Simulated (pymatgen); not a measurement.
# What a change of the lattice constants does to the lines of MgMnO₃

MgMnO₃ (space group R3̄, No. 148), with a = 4.934 Å and c = 13.696 Å (computed by DFT). Kinematic patterns for X-rays of 0.5 Å, computed for this cell and for copies with all axes scaled by +0.5 % and +1.0 %.

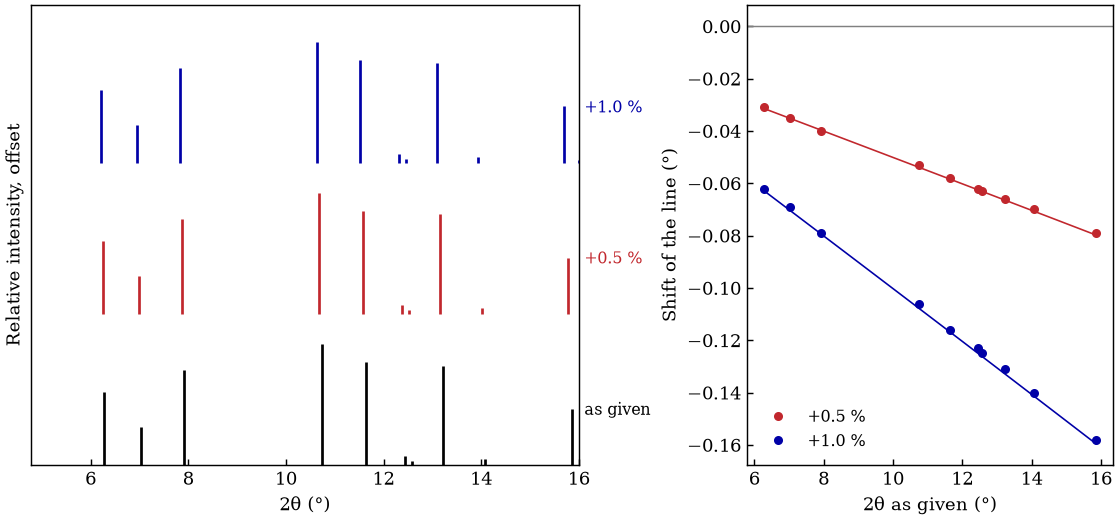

When every axis grows by 1.0 %, (003) at 6.28° moves by −0.06° and (024) at 15.86° by −0.16°. Differentiating Bragg's law gives Δ(2θ) = −2 tan θ · Δd/d (the curves on the right), so the same strain shifts lines at high angles most. That's why lattice constants are best taken from them. Whether MgMnO₃ takes this structure at room conditions isn't tested here.

Run times and hardware (pymatgen, X-ray powder pattern, MgMnO3): 3 runs, 1.5 to 1.6 s each, on 1 thread of Arm Neoverse V1, shared host.
